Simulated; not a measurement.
# Run report: SiC, single-point calculation

SiC (2 atoms in the cell), computed with DFT PBEsol, scalar-relativistic, plane waves, PAW, no spin polarisation.

The structure derives from a Materials Project entry. Figures and captions count atoms from 1; the log counts them from 0 in places.

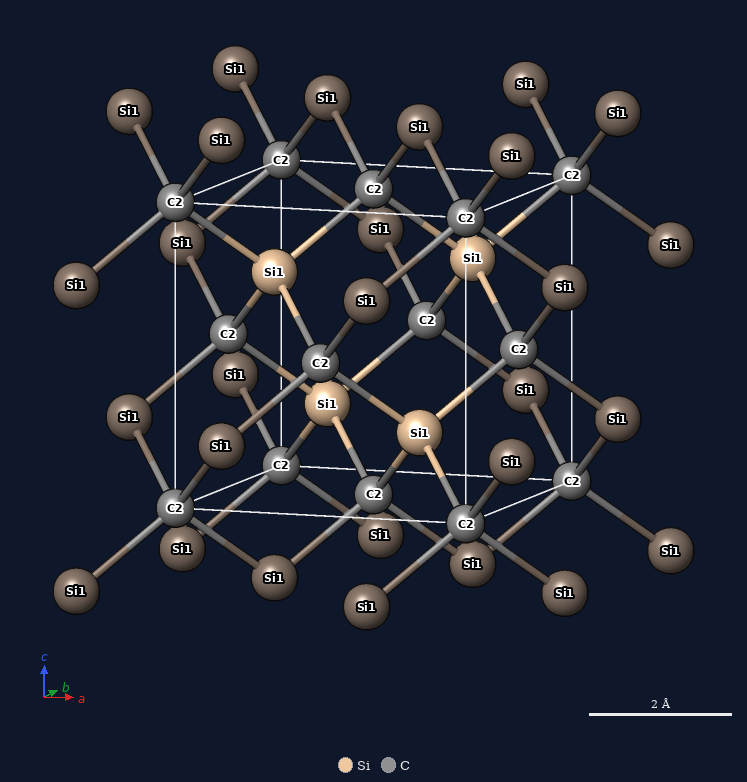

Figure 1. The structure (ball-and-stick view of the cell 4 times as large as that of the calculation, set on its symmetry axes, seen slightly off an axis; neighbours outside the cell are drawn fainter; atoms are numbered from 1 in the order of the input).

Results in brief:

```tsv
quantity	value
outcome	converged
space group (tolerance 0.01 Å)	F-43m (216)
electrons treated	8
free energy	−868.7048 eV
Fermi energy	10.074 eV
gap on the k-point mesh	1.24 eV
pressure	0.44 GPa
largest force (length of the vector)	under 0.001 eV/Å
hardware	8 threads of Arm Neoverse V1, 112 GiB of memory available, shared host
peak memory	0.28 GiB
```

Input file:
```yaml
crystal:
  lattice:
    - [0.0, 2.1769966238, 2.1769966238]
    - [2.1769966238, 0.0, 2.1769966238]
    - [2.1769966238, 2.1769966238, 0.0]
  atoms:
    - { symbol: Si, position: [0.25, 0.25, 0.25] }
    - { symbol: C, position: [0.0, 0.0, 0.0] }
basis:
  ecutwfc: 420
kpoints:
  mp_grid: { grid: [8, 8, 8] }
hamiltonian:
  xc: pbesol
scf:
  occupations: { method: gaussian, width: 0.1 }
output:
  forces: true
  stress: true
  eigenvalues: true
```

Command:
```bash
dft run input.yaml --threads 8 --pin off --max-ram 16384MiB --backend cpu --events-out ev --progress --plain --runs-dir out
```

What the program printed:
```
Engine: dft, aarch64-unknown-linux-gnu
Pseudopotentials: kind: paw
Pseudopotential: Si, paw, valence charge 4, recommended cutoff 420 eV (normal), Si.paw
Pseudopotential: C, paw, valence charge 4, recommended cutoff 420 eV (normal), C.paw
Functional definition: PBEsol
  exchange = pbesol_x
  correlation = pbesol_c
Crystal: 2 atoms, lattice volume = 20.635 Å³
Basis set: ecut = 420 eV, 411 PW (Γ), exchange–correlation on 48×48×48 points (8 copies of the dense FFT grid, shifted against one another)
Bands: 8, of which v1, the nominal top of the filled ones, is band 4 counted from 1 (3 counted from 0)
Symmetry: 24 space group operations
Space group: F-43m (ITA 216), of the structure as read, at distance tolerance 2.7e-5 Å
k-points: 29 of 512 (time reversal used)
Non-local potential: Si, projectors of the file, l = 0: 2, l = 1: 2, l = 2: 2
Non-local potential: C, projectors of the file, l = 0: 2, l = 1: 2, l = 2: 1
PAW form: soft (Blöchl's): semilocal exchange-correlation on the pseudo side does not see the compensation charge
PAW frozen core: Si, regenerated for the run's functional, and the local potential with it (the file was generated under x = pbe(κ = 0.804, μ = 0.2195149727645171), c = pbe(β = 0.06672455060314922))
PAW frozen core: C, regenerated for the run's functional, and the local potential with it (the file was generated under x = pbe(κ = 0.804, μ = 0.2195149727645171), c = pbe(β = 0.06672455060314922))
PAW one-centre angular grid: Si, 110 points (default); XC on 64 Gauss nodes
PAW one-centre angular grid: C, 110 points (default); XC on 64 Gauss nodes
Initial density: superposition of atomic densities (neutral atoms: chi_scale 0, normalization atom), corrected by the library's trained network
Initial wavefunctions: pseudopotential atomic-orbital guess
Functional: x = pbesol(κ = 0.804, μ = 0.12345679012345678), c = pbesol(β = 0.046)
SCF iter   1: F=—  HF=-868.709609 eV  |F-HF|=—  |Δ(HF+E_count)|=         —  Δρ=8.12e-3  dr2=1.64e-2  ethr=1.77e-3  ⟨swp⟩=5.3  Hψ=1868  notcnv=0
preconditioner: auto → none  [insulator: Δε(μ)=1.136 eV  Ē_g=13.973 eV  σ=0.100 eV  W_gap=1.00  n_scr=0 (ndim 8)  ℏωp=23.1 eV  f_vac=0.000  D(μ)=0.00/eV (n_scr^D=0)  ε∞_Penn≈3.7]
SCF iter   2: F=—  HF=-868.705107 eV  |F-HF|=—  |Δ(HF+E_count)|=   4.50e-3  Δρ=2.36e-3  dr2=9.39e-4  ethr=2.05e-4  ⟨swp⟩=1.9  Hψ=514  notcnv=0
SCF iter   3: F=—  HF=-868.704847 eV  |F-HF|=—  |Δ(HF+E_count)|=   2.60e-4  Δρ=7.32e-4  dr2=7.00e-5  ethr=1.17e-5  ⟨swp⟩=2.8  Hψ=347  notcnv=0
SCF iter   4: F=—  HF=-868.704847 eV  |F-HF|=—  |Δ(HF+E_count)|=   7.37e-8  Δρ=1.00e-4  dr2=8.90e-7  ethr=8.76e-7  ⟨swp⟩=2.0  Hψ=346  notcnv=0
iter 5 did not close the SCF: its close was put off for the readings that it lacked (scf_convergence_deferred on its scf_iter line)
SCF iter   5: F=-868.704848 eV  HF=-868.704848 eV  |F-HF|=4.03e-9  |Δ(HF+E_count)|=   6.36e-7  Δρ=7.20e-6  dr2=8.53e-9  ethr=1.11e-8  ⟨swp⟩=2.2  Hψ=329  notcnv=0
SCF iter   6: F=-868.704848 eV  HF=-868.704848 eV  |F-HF|=2.30e-11  |Δ(HF+E_count)|=   2.43e-9  Δρ=1.82e-6  dr2=3.88e-10  ethr=1.07e-10  ⟨swp⟩=2.0  Hψ=707  notcnv=0
SCF 1 converged in 6 iterations: F = -868.704848 eV  dr2 = 3.88e-10
  greatest PAW one-centre occupation: 0.643 electrons in one spin orbital (limit 2), on the C atom at site 1 (counted from 0), in its partial waves of l = 0
```

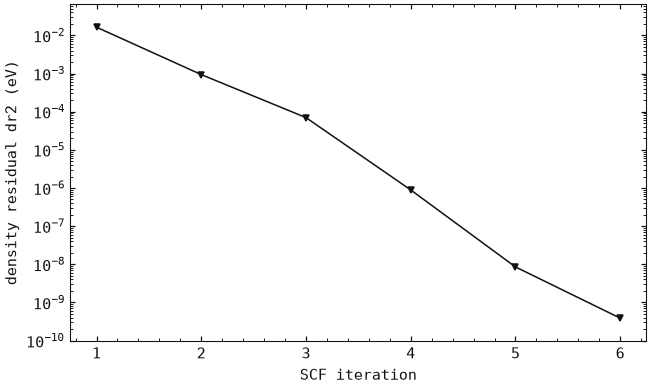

Figure 2. Convergence of the self-consistent field: density residual dr2 against the SCF iteration. The residual falls at every step.

```
SCF converged after 6 iterations
Free energy (F): -868.704848 eV
Harris-Foulkes:  -868.704848 eV  (|F-HF|=2.30e-11)
Internal energy: -868.704848 eV  (E = F + TS)
E sigma→0 (E₀):  -868.704848 eV
Fermi energy:    10.074309 eV
--- Per-component energies (eV) ---
  E_band       = 28.299274
  E_kinetic    = 135.410219
  E_local      = -103.635848  (includes V_loc(G=0)·N_el)
  E_nonlocal   = 52.014238
  E_hartree    = 31.515154
  E_xc         = -104.659718
  E_vxc        = -109.199109  (∫ρ·V_xc dr)
  E_paw        = -594.355715  (= ΣΔE_a)
  E_vpaw       = -9.320466  (= ΣTr[D̂ρ^β])
  E_aug_tail   = 0.000014  (compensation charges beyond the density's cutoff)
  E_ewald      = -285.045852
  E_core_change = 0.052661  (= ΣΔE_core)
  E_smearing   = -0.000000  (= −TS)
  E_closure    = 0.000000  (closes the sum)
  Σ components = -868.704848   (vs F -868.704848, Δ=0.00e0)
--- Forces (eV/Å), atoms counted from 1 ---
  atom   1  Si    -0.00000000     0.00000000     0.00000000
  atom   2  C      0.00000000    -0.00000000     0.00000000
  max |Σ_I F_I| component: 1.11e-16 eV/Å
--- Stress (GPa, compression-positive) ---
        0.435230      -0.000000      -0.000000
       -0.000000       0.435230       0.000000
       -0.000000       0.000000       0.435230
  P = ⅓ Tr σ = 0.4352 GPa (4.352 kbar)
--- Band table (eV; the first three rows and the last of 29) ---
  k-point 0: bands = ["-5.9893", "9.4541", "9.4541", "9.4541", "15.6531", "16.7149", "16.7149", "16.7149"]
  k-point 1: bands = ["-5.6827", "7.9607", "9.2516", "9.2516", "15.8810", "17.0677", "17.0677", "17.2463"]
  k-point 2: bands = ["-4.7853", "5.1349", "8.8440", "8.8440", "15.3948", "17.3088", "17.3088", "18.7435"]
  k-point 28: bands = ["-0.6677", "2.4081", "4.3928", "4.6996", "14.5776", "18.8392", "18.8957", "19.0932"]
```

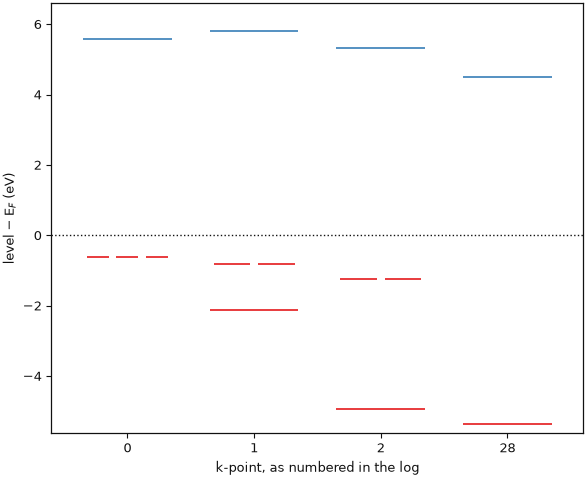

Figure 3. Kohn–Sham levels near the Fermi level (dotted) at the few k-points that the log prints; levels within 0.02 eV of each other stand side by side. Among these points the highest filled and lowest empty levels are 5.12 eV apart; the gap on the full mesh, 1.24 eV, has an edge at a point that isn't printed.

Cost: the PBEsol single point behind this (2 atoms in its input) needed 0.32 s of wall time on 8 threads of Arm Neoverse V1. The machine was shared with other jobs. The program was a development build.
